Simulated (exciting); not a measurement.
## HfRu$_{3}$: 7 runs along one coordinate

System: HfRu$_{3}$ (Pm-3m, 4 atoms in the cell).
Method: Kohn-Sham DFT of a periodic cell, PBEsol, all-electron LAPW+lo, shipped species files, no spin polarisation (exciting sodium).

The 7 runs differ only in the geometry, by an even scaling of the cell at fixed fractional positions. The structure derives from a Materials Project entry.

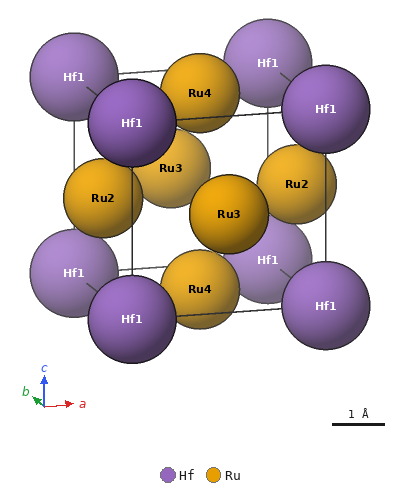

Figure 1. The structure of run 4 (spheres-only view of the cell of the calculation, seen slightly off an axis; atoms are numbered from 1 in the order of the input). An atom can appear more than once, as a periodic image.

**Input of run 4**
```
<input>
  <title>HfRu3</title>
  <structure speciespath="./" tshift="false">
    <crystal scale="1">
      <basevect>7.475327581189 0.000000000000 0.000000000000</basevect>
      <basevect>0.000000000000 7.475327581189 0.000000000000</basevect>
      <basevect>0.000000000000 0.000000000000 7.475327581189</basevect>
    </crystal>
    <species speciesfile="Hf.xml" rmt="2.3">
      <atom coord="0.000000000000 0.000000000000 0.000000000000"/>
    </species>
    <species speciesfile="Ru.xml" rmt="2.3">
      <atom coord="0.000000000000 0.500000000000 0.500000000000"/>
      <atom coord="0.500000000000 0.000000000000 0.500000000000"/>
      <atom coord="0.500000000000 0.500000000000 0.000000000000"/>
    </species>
  </structure>
  <groundstate do="fromscratch" ngridk="7 7 7" rgkmax="9" gmaxvr="14" lmaxapw="10" lmaxmat="10" lmaxvr="8" xctype="GGA_PBE_SOL" stype="Fermi Dirac" swidth="0.00183747" nempty="30" ValenceRelativity="iora*" epsengy="1e-05" epspot="1e-05" maxscl="60" tforce="true" outputlevel="normal"/>
</input>
```

Command:
```bash
OMP_NUM_THREADS=1 exciting_smp
```

Run 6 has the same physical settings and fractional positions; its lattice vectors (Å) are:
```
   4.007829    0.000000    0.000000
   0.000000    4.007829    0.000000
   0.000000    0.000000    4.007829
```

**Results, with one run withheld**

```csv
run,volume per atom (Å³),"free energy per atom, from the lowest run given (meV)"
1,14.547,5.62
2,14.856,0.00
3,15.166,4.66
4,15.475,18.59
5,15.785,40.61
6,16.094,?
7,16.404,106.83
```

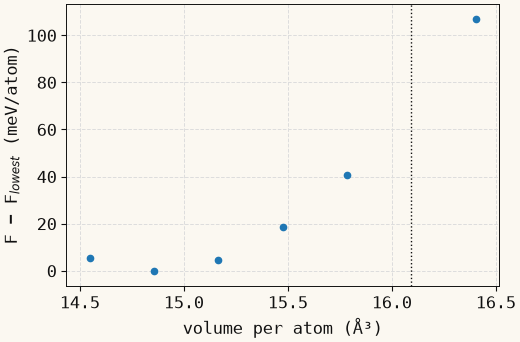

Figure 2. Free energy per atom of the runs given; the dotted line marks run 6.

What should run 6 give?

A cubic polynomial in V^(−2/3) (the Birch–Murnaghan form), fitted to the 6 runs given, misses them by at most 0.10 meV per atom. With x = V^(−2/3) − 0.16189 Å⁻², it reads F = 11.959 − 6786.4 x + 9.6635e+05 x² − 2.2718e+05 x³ (meV per atom). At run 6 it gives 70.30 meV per atom, and the run itself gives 70.54. The fit has its minimum at 14.865 Å³ per atom, where V d²F/dV² gives 253 GPa: the bulk modulus at this level, since symmetry fixes the shape and the positions.

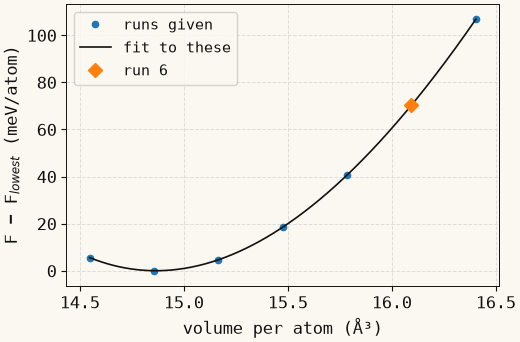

Figure 3. The fit and the withheld run.

**Some lines of the output (run 6)**
```
[...]
 DOS at Fermi energy (states/Ha/cell)       :       131.50831094
 Absolute change in total energy   (target) :  0.674051E-04  ( 0.100000E-04)
 Total energy                               :    -28682.01995607
 Fermi energy                               :         0.42642454
 DOS at Fermi energy (states/Ha/cell)       :       131.50794527
 Absolute change in total energy   (target) :  0.431445E-04  ( 0.100000E-04)
 Total energy                               :    -28682.01995296
 DOS at Fermi energy (states/Ha/cell)       :       131.50800593
 Absolute change in total energy   (target) :  0.310891E-05  ( 0.100000E-04)
 Total energy                               :    -28682.01995507
 DOS at Fermi energy (states/Ha/cell)       :       131.50799683
 Absolute change in total energy   (target) :  0.210991E-05  ( 0.100000E-04)
 Total energy                               :    -28682.01995148
 DOS at Fermi energy (states/Ha/cell)       :       131.50800212
```

Notes: Spin–orbit coupling is left out, which matters for Hf.

Wall-clock times with 4 atoms in the input: PBEsol equation of state (6 runs), 2.9 to 3.4 min each; PBEsol single point, 3.5 min. They ran on one thread of Arm Neoverse V1. This isn't a like-for-like benchmark. The hosts were shared, so the times are rough.
